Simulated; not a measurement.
# C₂HBrO: Born-Oppenheimer dynamics

What does C₂HBrO do in its first 30 fs with a Langevin thermostat, with the temperature set to 500 K?

Program: an electronic-structure code, Gaussian basis. Level of theory: r2SCAN/6-31G* with D3(BJ) with three-body dispersion. These are calculated values, not measurements.

**1. The geometry**

The structure was relaxed beforehand with PBE0-D4 in a triple-zeta def2 set.

5 atoms, charge 0, spin multiplicity 1.

Atoms are counted from 1 here; the program's logs count them from 0.

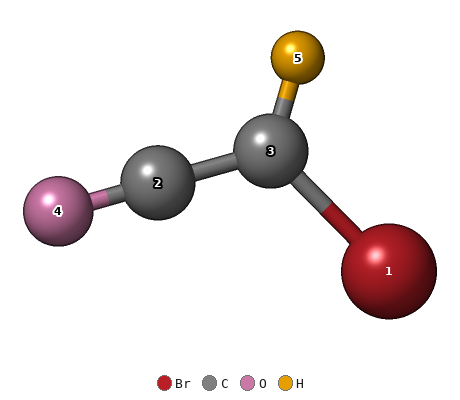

The structure; bromine red, carbon grey, oxygen pink, hydrogen amber; atoms are numbered from 1 in the order of the file.

Geometry (Å):

```xyz
5
charge 0, multiplicity 1
Br   -1.25292    0.63746    1.43865
C     0.05956   -0.15469   -0.85795
C     0.19421   -0.01568    0.43644
O    -0.06363   -0.27573   -2.00054
H     1.11268   -0.26496    0.94211
```

**2. The run**

Contents of in.yaml:

```yaml
crystal:
  periodic: [false, false, false]
  atoms:
    - {symbol: Br, position_ang: [-1.252918, 0.637464, 1.438651]}
    - {symbol: C, position_ang: [0.059557, -0.154689, -0.857952]}
    - {symbol: C, position_ang: [0.194211, -0.015683, 0.436435]}
    - {symbol: O, position_ang: [-0.063628, -0.275729, -2.000542]}
    - {symbol: H, position_ang: [1.112679, -0.264963, 0.942109]}
basis:
  gaussian: {orbitals: "6-31G*"}
hamiltonian: {xc: {name: r2SCAN}, dispersion: d3bjatm}
md: {timestep: 1 fs, n_steps: 30, ensemble: nvt_langevin, temperature: 500, initial_velocities: maxwell_boltzmann, friction: 0.01, seed: 196}
```

On the command line:

```console
> dft run in.yaml --threads 2 --pin off --events-out ev --progress --plain --max-ram 4352MiB
```

What it wrote, cut to the lines that bear on the results:

```text
Functional definition: r2SCAN
  name "r2SCAN"
  cite "Furness, Kaplan, Ning, Perdew & Sun, J. Phys. Chem. Lett. 11, 8208 (2020) doi:10.1021/acs.jpclett.0c02405"
  cite "Furness, Kaplan, Ning, Perdew & Sun, J. Phys. Chem. Lett. 11, 9248 (2020) doi:10.1021/acs.jpclett.0c03077"
  parent r2scan
[...]
855 factors; their error is unknown
[...]
mean field -74171.04090122 eV, -2725.7354781825 hartree, gradient 1.8e-5 eV, S^2 0.000000; 0 other end points of the search recorded, 0 dependent functions left out
[...]
reference -74171.04090713 eV, -2725.7354783998 hartree; 28, 28 occupied and 54, 54 virtual orbitals, 855 factors
md step     0: t =     0.00 fs  T =   400.0 K  F+E_penalty+E_count = -74171.06674642 eV  E_kin = 0.258520 eV  (28 SCF iters)
[...]
md step     7: t =     7.00 fs  T =   292.4 K  F+E_penalty+E_count = -74170.94009081 eV  E_kin = 0.188999 eV  (32 SCF iters)
[...]
md step    14: t =    14.00 fs  T =   403.5 K  F+E_penalty+E_count = -74170.97381296 eV  E_kin = 0.260770 eV  (33 SCF iters)
[...]
md step    21: t =    21.00 fs  T =   361.2 K  F+E_penalty+E_count = -74170.93337276 eV  E_kin = 0.233452 eV  (34 SCF iters)
[...]
md step    28: t =    28.00 fs  T =   569.6 K  F+E_penalty+E_count = -74171.01559741 eV  E_kin = 0.368134 eV  (32 SCF iters)
[...]
md step    29: t =    29.00 fs  T =   617.3 K  F+E_penalty+E_count = -74171.02849429 eV  E_kin = 0.398954 eV  (32 SCF iters)
[...]
md step    30: t =    30.00 fs  T =   624.0 K  F+E_penalty+E_count = -74171.01404596 eV  E_kin = 0.403268 eV  (50 SCF iters)
Total energy: -74171.01405191 eV, -2725.7344914888 hartree
Atom 0 at    -1.259803     0.530750     1.403999 Å, force     0.643294    -0.067286    -0.254254 eV/Å
Atom 1 at     0.090423     0.004366    -0.988731 Å, force     0.247658    -0.534633     0.447297 eV/Å
Atom 2 at     0.291198     0.174969     0.314329 Å, force    -1.302881     0.146731    -0.966411 eV/Å
Atom 3 at    -0.029740    -0.258011    -2.126752 Å, force    -0.108339     0.413549     0.151752 eV/Å
Atom 4 at     1.251190    -0.045260     0.717693 Å, force     0.520268     0.041639     0.621616 eV/Å
Dipole moment:     0.212571    -0.033150     0.104211 e Å
```

Wall time 63 s (2 threads of Arm Neoverse V2, shared host).

**3. The trajectory**

One row in 2; energies are counted from the first frame:

```csv
time (fs),T (K),potential (meV),Br1–C3 (Å)
0.0,400,0.0,1.878
2.0,311,37.1,1.860
4.0,274,80.7,1.840
6.0,295,122.4,1.822
8.0,293,119.8,1.809
10.0,348,119.0,1.804
12.0,387,103.5,1.807
14.0,403,92.9,1.818
16.0,463,109.6,1.836
18.0,521,99.6,1.860
20.0,386,138.9,1.883
22.0,389,105.0,1.901
24.0,391,86.2,1.914
26.0,456,89.6,1.922
28.0,570,51.1,1.926
30.0,624,52.7,1.929
```

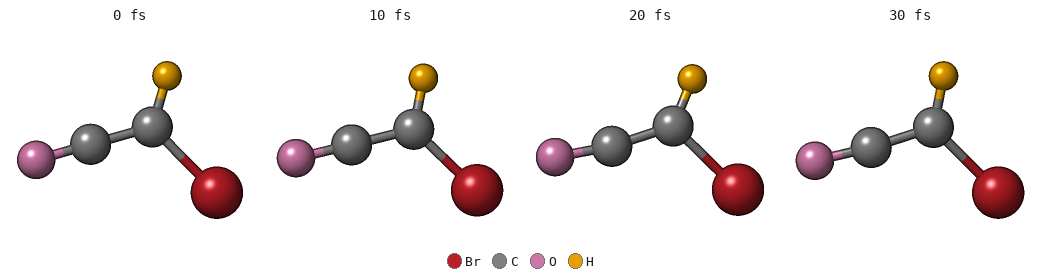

Four frames; sticks are those of the first frame.

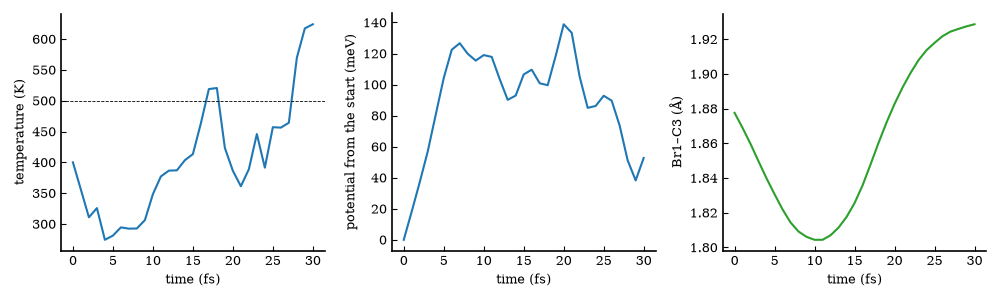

Temperature (the set value dashed), potential energy and the bond that swings most.

Positions (Å) and forces (eV/Å) at 30.0 fs:

```xyz
5

Br   -1.260    0.531    1.404    0.643   -0.067   -0.254
C     0.090    0.004   -0.989    0.248   -0.535    0.447
C     0.291    0.175    0.314   -1.303    0.147   -0.966
O    -0.030   -0.258   -2.127   -0.108    0.414    0.152
H     1.251   -0.045    0.718    0.520    0.042    0.622
```

**4. Results**

| quantity | value |
| --- | --- |
| length | 30 steps of 1.0 fs |
| temperature, first and last frame | 400, 624 K |
| temperature, second half | mean 469 K, from 361 to 624 K |
| swing of the potential | 139 meV |
| range of Br1–C3 | 1.804 to 1.929 Å |

What this shows: The temperature starts at 400 K and ranges from 274 to 624 K; in so small a system it swings widely. The first value differs from the one set because the log counts other degrees of freedom than the draw of velocities did. Br1–C3 swings most, by 0.12 Å; no bond breaks. A run of 30 fs gives no averages.
